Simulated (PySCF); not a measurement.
**4-amino-1-fluorobenzene: NMR shifts at several levels of theory**

How much do the NMR shifts of 4-amino-1-fluorobenzene (`Nc1ccc(F)cc1`) depend on the level of theory, and what does each level cost?

Computed with PySCF 2.14.0, with density-fitted response routines of our own, on a single molecule in the gas phase. Atoms are numbered from 0 throughout.

**The experiment to reproduce.**

From Viesser, Ducati, Tormena, Autschbach, PCCP 2018 (ESI), for a solution: 13C shift of C4 in CDCl3 against TMS 156.69 ppm.

From G. Saielli, R. Bini, A. Bagno, Computational 19F NMR. 2. Organic compounds, RSC Adv. 2014, ESI (exp. from Berger-Braun-Kalinowski 1994 and Everett 1995): 19F shift of F5 against CFCl3 (phase not stated) -127.3 ppm.

How close the calculation comes is told below.

### Step 1. Starting geometry

14 atoms, charge 0, multiplicity 1; geometry from: GFN2-xTB.

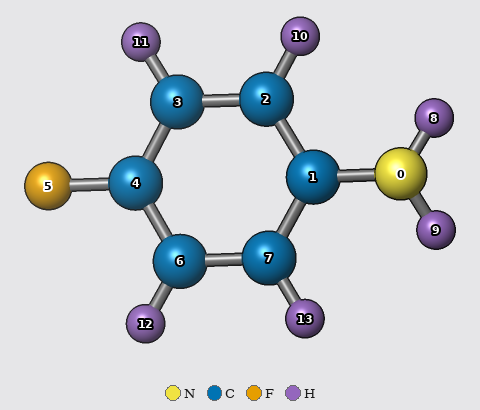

As it starts; nitrogen yellow, carbon blue, fluorine amber, hydrogen purple, atoms numbered.

### Step 2. Optimising the geometry at PBE0-D3(BJ)/def2-SVP

What the job is given:

```
{"job": {"xc": "PBE0", "basis": "def2-SVP", "d3": "d3bj", "grid": 1, "kind": "geom"}, "charge": 0, "multiplicity": 1}
N      2.296998    -0.232257     0.105963
C      0.927708    -0.091395     0.028037
C      0.331427     1.157672     0.213492
C     -1.042620     1.291416     0.207567
C     -1.824955     0.167949     0.014745
F     -3.174303     0.295303     0.006650
C     -1.264639    -1.081839    -0.173592
C      0.110201    -1.206564    -0.167191
H      2.844223     0.601229    -0.032301
H      2.687809    -1.065955    -0.300765
H      0.956565     2.025582     0.363735
H     -1.510878     2.252716     0.348486
H     -1.902207    -1.938541    -0.324451
H      0.563994    -2.175788    -0.312541
```

Standard output:

```text
step   0  E = -386.14085457  max force = 0.021015
step   1  E = -386.14220054  max force = 0.003626
step   2  E = -386.14222262  max force = 0.001059
step   3  E = -386.14222540  max force = 0.000779
step   4  E = -386.14223182  max force = 0.000257
optimisation converged
```

Run time: 49 s. Hardware: 1 thread, shared host.

Step by step:

| step | energy from step 0 (eV) | largest force component (eV/Å) |
| --- | --- | --- |
| 0 | 0.0000 | 1.0806 |
| 1 | -0.0366 | 0.1865 |
| 2 | -0.0372 | 0.0545 |
| 3 | -0.0373 | 0.0401 |
| 4 | -0.0375 | 0.0132 |

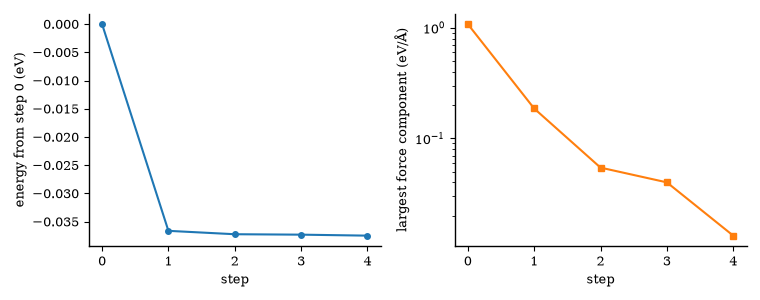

Energy and force, step by step.

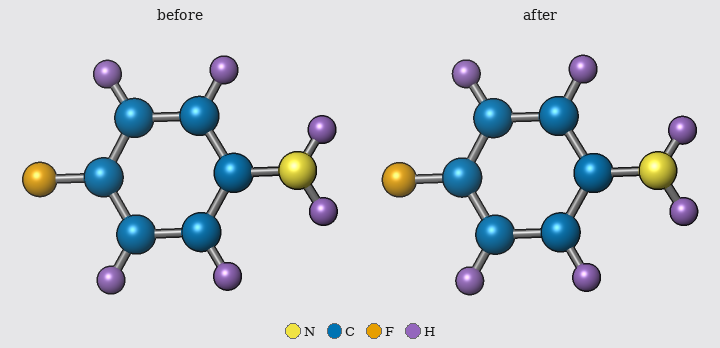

The geometry before (left) and after (right).

Close pairs (by a distance rule), those that changed most:

| bond | before (Å) | after (Å) | change (Å) |
| --- | --- | --- | --- |
| C4–F5 | 1.355 | 1.338 | -0.018 |
| C7–H13 | 1.080 | 1.093 | +0.013 |
| C6–H12 | 1.079 | 1.092 | +0.013 |
| C3–H11 | 1.079 | 1.092 | +0.013 |
| C2–H10 | 1.080 | 1.093 | +0.013 |
| C6–C7 | 1.381 | 1.391 | +0.011 |
| C2–C3 | 1.381 | 1.391 | +0.011 |
| C1–C2 | 1.396 | 1.405 | +0.009 |

The final coordinates are the input of the step that follows.

| at the end point | value |
| --- | --- |
| point group (found at 0.08 Å tolerance) | Cs |
| rotational constants (GHz, main isotopes) | 5.617, 1.450, 1.153 |
| dipole moment (D) | 3.12 |

### Step 3. Shielding tensors: LDA/pcSseg-1

What the job is given:

```
{"job": {"kind": "nmr", "xc": "LDA", "basis": "pcSseg-1", "pop": false}, "charge": 0, "multiplicity": 1}
N      2.429902    -0.053280     0.109461
C      1.055074     0.087422     0.037914
C      0.445271     1.340603     0.217409
C     -0.939275     1.476452     0.195043
C     -1.734390     0.356328    -0.007534
F     -3.065565     0.484831    -0.033442
C     -1.161430    -0.895745    -0.186530
C      0.223508    -1.027183    -0.163476
H      2.971390     0.781334    -0.072566
H      2.815510    -0.873946    -0.338527
H      1.068874     2.223522     0.380825
H     -1.412050     2.450722     0.332877
H     -1.806869    -1.761810    -0.344746
H      0.671617    -2.014785    -0.301024
```

With the program's defaults for keys left out, this is: GIAO LDA/pcSseg-1 NMR shielding, non-relativistic, gas phase.

Standard output:

```text
coarse grid: 12384 points
cycle   1  E = -383.4419128307  dE =  1.111e+00  |g| = 6.445e-01  |ddm| = 3.773e+00
cycle   2  E = -383.3360068380  dE =  1.059e-01  |g| = 9.585e-01  |ddm| = 1.417e+00
cycle   3  E = -383.5296871659  dE = -1.937e-01  |g| = 1.595e-01  |ddm| = 8.564e-01
cycle   4  E = -383.5362122346  dE = -6.525e-03  |g| = 6.261e-02  |ddm| = 2.405e-01
cycle   5  E = -383.5372279264  dE = -1.016e-03  |g| = 1.933e-02  |ddm| = 7.185e-02
cycle   6  E = -383.5373138982  dE = -8.597e-05  |g| = 4.189e-03  |ddm| = 2.130e-02
cycle   7  E = -383.5373179307  dE = -4.033e-06  |g| = 1.090e-03  |ddm| = 4.923e-03
final grid: 122080 points
cycle   8  E = -383.6145905307  dE = -4.333e-05  |g| = 5.478e-03  |ddm| = 4.037e-02
cycle   9  E = -383.6145771085  dE =  1.342e-05  |g| = 9.566e-03  |ddm| = 1.331e-02
cycle  10  E = -383.6145970285  dE = -1.992e-05  |g| = 1.516e-03  |ddm| = 9.383e-03
cycle  11  E = -383.6145975330  dE = -5.046e-07  |g| = 3.529e-04  |ddm| = 1.895e-03
cycle  12  E = -383.6145975517  dE = -1.868e-08  |g| = 2.411e-04  |ddm| = 5.348e-04
cycle  13  E = -383.6145975663  dE = -1.463e-08  |g| = 3.693e-05  |ddm| = 2.561e-04
cycle  14  E = -383.6145975666  dE = -2.659e-10  |g| = 1.668e-05  |ddm| = 4.559e-05
converged SCF energy = -383.6145975666

GIAO shielding tensors (ppm)
atom      isotropic    diamagn.    paramagn.     s11        s22        s33       span
  0 N      185.203     315.790    -130.586    151.562    152.688    251.360     99.798
  1 C       31.626     255.691    -224.065    -55.932      4.041    146.770    202.702
  2 C       61.334     254.781    -193.447    -20.416     50.894    153.523    173.939
  3 C       57.573     256.613    -199.040    -28.224     41.655    159.287    187.511
  4 C       13.377     253.513    -240.136    -61.283     27.083     74.331    135.614
  5 F      285.479     475.955    -190.476    215.017    278.999    362.421    147.405
  6 C       57.548     256.451    -198.903    -28.265     41.646    159.262    187.527
  7 C       61.304     255.002    -193.698    -20.483     50.919    153.477    173.960
  8 H       27.883      30.550      -2.667     21.337     26.720     35.591     14.254
  9 H       27.883      30.883      -3.000     21.336     26.725     35.587     14.251
 10 H       24.430      30.639      -6.209     20.849     24.626     27.815      6.966
 11 H       24.037      28.627      -4.591     21.065     24.492     26.552      5.487
 12 H       24.037      29.153      -5.115     21.065     24.491     26.556      5.492
 13 H       24.429      31.239      -6.810     20.851     24.620     27.815      6.964
```

Run time: 24 s. Hardware: 1 thread, shared host.

Shifts follow as δ = σ(reference) − σ, with reference shieldings (ppm) from runs at the same level and on the same kind of geometry: 1H TMS 30.83, 13C TMS 180.7, 19F CFCl3 139.3, 15N NH3 271.9. The references are single molecules in the gas phase, so shifts against H2O, NH3, PH3, H3PO4 or CFCl3 are not on the usual liquid scales and can be off by tens of ppm. Atoms listed in one row are averaged.

| atoms | environment | σ (ppm) | δ (ppm) | measured |
| --- | --- | --- | --- | --- |
| C4 | aromatic carbon bearing fluorine | 13.4 | 167.3 | 156.7 [a] |
| C1 | aromatic carbon bearing nitrogen | 31.6 | 149.1 | – |
| C3, C6 | aromatic CH | 57.6 | 123.2 | – |
| C2, C7 | aromatic CH | 61.3 | 119.4 | – |
| H11, H12 | hydrogen on an aromatic CH | 24.04 | 6.79 | – |
| H10, H13 | hydrogen on an aromatic CH | 24.43 | 6.40 | – |
| H8, H9 | hydrogen on an aniline-type nitrogen | 27.88 | 2.95 | – |
| N0 | aniline-type nitrogen | 185.2 | 86.7 | – |
| F5 | aryl fluorine | 285.5 | -146.2 | -127.3 [b] |

Sources of the measured values: [a] solution, CDCl3; Viesser, Ducati, Tormena, Autschbach, PCCP 2018 (ESI), against TMS; [b] G. Saielli, R. Bini, A. Bagno, Computational 19F NMR. 2. Organic compounds, RSC Adv. 2014, ESI (exp. from Berger-Braun-Kalinowski 1994 and Everett 1995), against CFCl3.

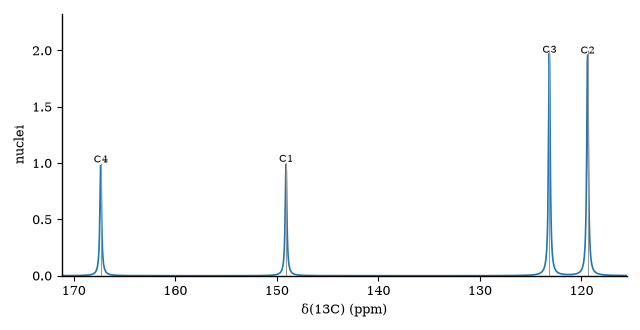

13C lines at the computed shifts, without couplings. Lines are broadened to a width of 0.19 ppm (Lorentzian).

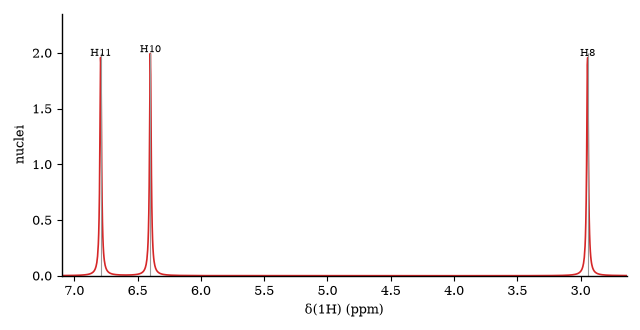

1H lines at the computed shifts, without couplings. Lines are broadened to a width of 0.02 ppm (Lorentzian).

Ring of atoms C1, C2, C3, C4, C6, C7: NICS(0) -9.1, NICS(1) -9.8, NICS(1)zz -22.8 ppm (means of both faces).

### Step 4. Shielding tensors: BHandHLYP/pcSseg-1

Settings changed since step 3:

```diff
@@ -1,2 +1,2 @@
-{"job": {"kind": "nmr", "xc": "LDA", "basis": "pcSseg-1", "pop": false}, "charge": 0, "multiplicity": 1}
+{"job": {"kind": "nmr", "xc": "BHandHLYP", "basis": "pcSseg-1", "pop": false}, "charge": 0, "multiplicity": 1}
 N      2.429902    -0.053280     0.109461
```

Level: GIAO BHandHLYP/pcSseg-1 NMR shielding, non-relativistic, gas phase.

Standard output:

```text
coarse grid: 12384 points
cycle   1  E = -386.4804124265  dE =  1.673e+00  |g| = 5.148e-01  |ddm| = 3.639e+00
cycle   2  E = -386.5039136956  dE = -2.350e-02  |g| = 4.654e-01  |ddm| = 8.100e-01
cycle   3  E = -386.5374516492  dE = -3.354e-02  |g| = 6.677e-02  |ddm| = 3.671e-01
cycle   4  E = -386.5381504834  dE = -6.988e-04  |g| = 3.273e-02  |ddm| = 8.224e-02
cycle   5  E = -386.5384124536  dE = -2.620e-04  |g| = 7.550e-03  |ddm| = 3.523e-02
cycle   6  E = -386.5384256210  dE = -1.317e-05  |g| = 2.419e-03  |ddm| = 8.918e-03
cycle   7  E = -386.5384271485  dE = -1.527e-06  |g| = 4.768e-04  |ddm| = 2.760e-03
final grid: 122080 points
cycle   8  E = -386.5810046910  dE = -1.684e-05  |g| = 3.737e-03  |ddm| = 1.998e-02
cycle   9  E = -386.5810050405  dE = -3.495e-07  |g| = 3.741e-03  |ddm| = 6.421e-03
cycle  10  E = -386.5810076719  dE = -2.631e-06  |g| = 3.661e-04  |ddm| = 3.195e-03
cycle  11  E = -386.5810076946  dE = -2.266e-08  |g| = 1.236e-04  |ddm| = 4.242e-04
cycle  12  E = -386.5810076979  dE = -3.324e-09  |g| = 4.240e-05  |ddm| = 1.556e-04
cycle  13  E = -386.5810076983  dE = -4.347e-10  |g| = 1.168e-05  |ddm| = 4.710e-05
converged SCF energy = -386.5810076983

GIAO shielding tensors (ppm)
atom      isotropic    diamagn.    paramagn.     s11        s22        s33       span
  0 N      197.072     316.002    -118.929    163.606    167.243    260.367     96.761
  1 C       31.929     253.720    -221.790    -66.493      7.249    155.031    221.524
  2 C       64.373     254.549    -190.176    -24.888     56.741    161.267    186.155
  3 C       59.285     256.004    -196.720    -32.665     45.019    165.501    198.166
  4 C       20.429     253.304    -232.874    -67.980     37.330     91.938    159.917
  5 F      328.847     477.716    -148.869    268.984    337.203    380.356    111.372
  6 C       59.260     255.812    -196.552    -32.710     45.009    165.480    198.190
  7 C       64.344     254.657    -190.313    -24.959     56.763    161.228    186.187
  8 H       28.515      30.971      -2.456     21.282     27.491     36.771     15.489
  9 H       28.515      31.285      -2.770     21.282     27.496     36.768     15.486
 10 H       24.910      31.380      -6.470     20.896     25.359     28.474      7.578
 11 H       24.418      29.171      -4.752     20.969     25.128     27.158      6.189
 12 H       24.419      29.673      -5.254     20.969     25.127     27.163      6.194
 13 H       24.909      31.939      -7.030     20.898     25.353     28.475      7.577
```

Run time: 23 s. Hardware: 1 thread, shared host.

Key values: δ C4 163.5, C1 152.0, C3 124.7, C2 119.6, H11 7.02, H10 6.53 ppm (means over like atoms).

### Step 5. Nuclear shieldings: PBE0/STO-3G

Settings changed since step 4:

```diff
@@ -1,2 +1,2 @@
-{"job": {"kind": "nmr", "xc": "BHandHLYP", "basis": "pcSseg-1", "pop": false}, "charge": 0, "multiplicity": 1}
+{"job": {"kind": "nmr", "xc": "PBE0", "basis": "STO-3G", "pop": true}, "charge": 0, "multiplicity": 1}
 N      2.429902    -0.053280     0.109461
```

Method: GIAO PBE0/STO-3G NMR shielding, non-relativistic, gas phase.

Standard output:

```text
coarse grid: 12384 points
cycle   1  E = -381.4208031115  dE =  1.650e+00  |g| = 4.207e-01  |ddm| = 5.343e+00
cycle   2  E = -381.4298723162  dE = -9.069e-03  |g| = 4.263e-01  |ddm| = 1.108e+00
cycle   3  E = -381.4825808761  dE = -5.271e-02  |g| = 4.940e-02  |ddm| = 5.618e-01
cycle   4  E = -381.4833221863  dE = -7.413e-04  |g| = 2.042e-02  |ddm| = 9.890e-02
cycle   5  E = -381.4834532077  dE = -1.310e-04  |g| = 6.914e-03  |ddm| = 3.724e-02
cycle   6  E = -381.4834698438  dE = -1.664e-05  |g| = 9.949e-04  |ddm| = 1.068e-02
cycle   7  E = -381.4834701774  dE = -3.335e-07  |g| = 2.238e-04  |ddm| = 1.687e-03
final grid: 122080 points
cycle   8  E = -381.4481059949  dE = -1.005e-05  |g| = 3.159e-03  |ddm| = 1.345e-02
cycle   9  E = -381.4481069663  dE = -9.714e-07  |g| = 2.694e-03  |ddm| = 8.511e-03
cycle  10  E = -381.4481094282  dE = -2.462e-06  |g| = 2.664e-04  |ddm| = 4.290e-03
cycle  11  E = -381.4481094581  dE = -2.986e-08  |g| = 9.614e-05  |ddm| = 6.405e-04
cycle  12  E = -381.4481094610  dE = -2.933e-09  |g| = 1.613e-05  |ddm| = 1.386e-04
cycle  13  E = -381.4481094611  dE = -6.878e-11  |g| = 7.947e-06  |ddm| = 3.069e-05
converged SCF energy = -381.4481094611

GIAO shielding tensors (ppm)
atom      isotropic    diamagn.    paramagn.     s11        s22        s33       span
  0 N      258.269     309.236     -50.967    239.049    246.198    289.561     50.512
  1 C      121.718     255.535    -133.817     67.214     95.208    202.732    135.518
  2 C      134.236     254.057    -119.821     69.133    120.436    213.138    144.005
  3 C      131.581     254.183    -122.602     60.453    114.353    219.936    159.483
  4 C      111.804     259.228    -147.424     76.268     89.055    170.090     93.822
  5 F      331.580     451.444    -119.864    248.505    249.774    496.460    247.955
  6 C      131.566     254.576    -123.010     60.434    114.338    219.926    159.491
  7 C      134.226     254.654    -120.428     69.086    120.471    213.119    144.033
  8 H       29.881      29.745       0.136     21.672     28.376     39.595     17.922
  9 H       29.881      29.861       0.020     21.670     28.380     39.593     17.923
 10 H       26.671      31.647      -4.976     21.906     28.747     29.361      7.455
 11 H       26.116      30.238      -4.122     21.952     27.774     28.622      6.671
 12 H       26.116      30.864      -4.748     21.948     27.776     28.622      6.674
 13 H       26.670      32.329      -5.658     21.908     28.744     29.359      7.452
```

Wall time 4.9 s (1 thread, shared host).

Key values: δ C4 122.9, C1 113.0, C3 103.1, C2 100.5, H11 6.49, H10 5.93 ppm (means over like atoms).

### Step 6. Shielding tensors: PBE0/6-31G

Settings changed since step 5:

```diff
@@ -1,2 +1,2 @@
-{"job": {"kind": "nmr", "xc": "PBE0", "basis": "STO-3G", "pop": true}, "charge": 0, "multiplicity": 1}
+{"job": {"kind": "nmr", "xc": "PBE0", "basis": "6-31G", "pop": true}, "charge": 0, "multiplicity": 1}
 N      2.429902    -0.053280     0.109461
```

Level: GIAO PBE0/6-31G NMR shielding, non-relativistic, gas phase.

Standard output:

```text
coarse grid: 12384 points
cycle   1  E = -386.3098368141  dE =  1.497e+00  |g| = 5.244e-01  |ddm| = 3.917e+00
cycle   2  E = -386.2926162284  dE =  1.722e-02  |g| = 6.423e-01  |ddm| = 1.277e+00
cycle   3  E = -386.3690999248  dE = -7.648e-02  |g| = 7.755e-02  |ddm| = 6.551e-01
cycle   4  E = -386.3705371343  dE = -1.437e-03  |g| = 3.104e-02  |ddm| = 1.365e-01
cycle   5  E = -386.3707810531  dE = -2.439e-04  |g| = 1.168e-02  |ddm| = 4.584e-02
cycle   6  E = -386.3708181351  dE = -3.708e-05  |g| = 1.540e-03  |ddm| = 1.627e-02
cycle   7  E = -386.3708186152  dE = -4.801e-07  |g| = 8.685e-04  |ddm| = 3.114e-03
final grid: 122080 points
cycle   8  E = -386.3138578010  dE = -2.218e-05  |g| = 8.334e-03  |ddm| = 2.605e-02
cycle   9  E = -386.3138504776  dE =  7.323e-06  |g| = 1.066e-02  |ddm| = 2.060e-02
cycle  10  E = -386.3138743629  dE = -2.389e-05  |g| = 1.261e-03  |ddm| = 1.269e-02
cycle  11  E = -386.3138747087  dE = -3.458e-07  |g| = 1.628e-04  |ddm| = 1.659e-03
cycle  12  E = -386.3138747130  dE = -4.261e-09  |g| = 1.131e-04  |ddm| = 3.142e-04
cycle  13  E = -386.3138747165  dE = -3.540e-09  |g| = 1.514e-05  |ddm| = 1.492e-04
cycle  14  E = -386.3138747166  dE = -5.025e-11  |g| = 5.570e-06  |ddm| = 1.949e-05
converged SCF energy = -386.3138747166

GIAO shielding tensors (ppm)
atom      isotropic    diamagn.    paramagn.     s11        s22        s33       span
  0 N      203.325     320.914    -117.589    177.515    178.969    253.491     75.977
  1 C       64.269     254.585    -190.316    -17.591     39.990    170.408    187.999
  2 C       89.426     258.822    -169.395     16.387     77.485    174.407    158.020
  3 C       84.922     259.723    -174.802      7.571     67.736    179.458    171.886
  4 C       48.782     253.142    -204.361    -22.564     58.673    110.236    132.799
  5 F      315.740     468.174    -152.434    240.516    317.915    388.789    148.273
  6 C       84.900     259.602    -174.703      7.536     67.728    179.436    171.900
  7 C       89.403     259.011    -169.608     16.328     77.510    174.370    158.043
  8 H       30.211      31.095      -0.883     22.891     29.001     38.742     15.852
  9 H       30.212      31.190      -0.978     22.890     29.005     38.740     15.850
 10 H       26.274      30.401      -4.127     22.535     27.213     29.074      6.538
 11 H       25.887      29.046      -3.159     22.946     26.862     27.855      4.909
 12 H       25.888      29.606      -3.719     22.944     26.862     27.858      4.914
 13 H       26.273      31.058      -4.784     22.538     27.208     29.074      6.536
```

Run time: 12 s. Hardware: 1 thread, shared host.

This run: δ C4 150.8, C1 135.3, C3 114.6, C2 110.1, H11 6.72, H10 6.34 ppm (means over like atoms).

### Step 7. Nuclear shieldings: PBE0/6-31G*

Settings changed since step 6:

```diff
@@ -1,2 +1,2 @@
-{"job": {"kind": "nmr", "xc": "PBE0", "basis": "6-31G", "pop": true}, "charge": 0, "multiplicity": 1}
+{"job": {"kind": "nmr", "xc": "PBE0", "basis": "6-31G*", "pop": true}, "charge": 0, "multiplicity": 1}
 N      2.429902    -0.053280     0.109461
```

Method: GIAO PBE0/6-31G* NMR shielding, non-relativistic, gas phase.

Standard output:

```text
coarse grid: 12384 points
cycle   1  E = -386.3937021077  dE =  1.403e+00  |g| = 5.442e-01  |ddm| = 3.897e+00
cycle   2  E = -386.3848412047  dE =  8.861e-03  |g| = 6.188e-01  |ddm| = 1.033e+00
cycle   3  E = -386.4545383954  dE = -6.970e-02  |g| = 8.753e-02  |ddm| = 5.435e-01
cycle   4  E = -386.4561923886  dE = -1.654e-03  |g| = 3.380e-02  |ddm| = 1.240e-01
cycle   5  E = -386.4564687521  dE = -2.764e-04  |g| = 1.225e-02  |ddm| = 4.229e-02
cycle   6  E = -386.4565063119  dE = -3.756e-05  |g| = 2.282e-03  |ddm| = 1.487e-02
cycle   7  E = -386.4565076488  dE = -1.337e-06  |g| = 6.130e-04  |ddm| = 3.184e-03
final grid: 122080 points
cycle   8  E = -386.3988215444  dE = -3.033e-05  |g| = 8.746e-03  |ddm| = 2.899e-02
cycle   9  E = -386.3988138000  dE =  7.744e-06  |g| = 1.114e-02  |ddm| = 1.874e-02
cycle  10  E = -386.3988397005  dE = -2.590e-05  |g| = 1.249e-03  |ddm| = 1.103e-02
cycle  11  E = -386.3988400100  dE = -3.095e-07  |g| = 2.041e-04  |ddm| = 1.493e-03
cycle  12  E = -386.3988400164  dE = -6.430e-09  |g| = 1.265e-04  |ddm| = 3.120e-04
cycle  13  E = -386.3988400205  dE = -4.144e-09  |g| = 2.496e-05  |ddm| = 1.487e-04
cycle  14  E = -386.3988400207  dE = -1.564e-10  |g| = 6.584e-06  |ddm| = 3.061e-05
converged SCF energy = -386.3988400207

GIAO shielding tensors (ppm)
atom      isotropic    diamagn.    paramagn.     s11        s22        s33       span
  0 N      202.850     321.710    -118.860    175.606    182.655    250.289     74.684
  1 C       60.881     250.901    -190.020    -18.867     37.163    164.345    183.212
  2 C       86.563     259.413    -172.849     13.573     75.240    170.878    157.305
  3 C       82.855     259.663    -176.808      6.351     66.479    175.735    169.385
  4 C       46.648     250.754    -204.106    -23.548     57.381    106.113    129.661
  5 F      321.804     472.092    -150.288    253.869    320.366    391.177    137.308
  6 C       82.833     259.931    -177.098      6.313     66.470    175.716    169.403
  7 C       86.538     259.927    -173.389     13.512     75.263    170.841    157.329
  8 H       29.604      30.185      -0.581     22.456     28.660     37.696     15.240
  9 H       29.604      30.429      -0.825     22.455     28.665     37.693     15.238
 10 H       25.768      30.328      -4.560     21.804     26.335     29.164      7.360
 11 H       25.388      28.685      -3.297     22.113     26.087     27.965      5.853
 12 H       25.389      29.443      -4.054     22.112     26.086     27.969      5.857
 13 H       25.767      31.146      -5.379     21.806     26.330     29.164      7.358
```

Wall time 18 s (1 thread, shared host).

In short: δ C4 147.5, C1 133.3, C3 111.3, C2 107.6, H11 6.57, H10 6.20 ppm (means over like atoms).

[end of part 1 of 2]
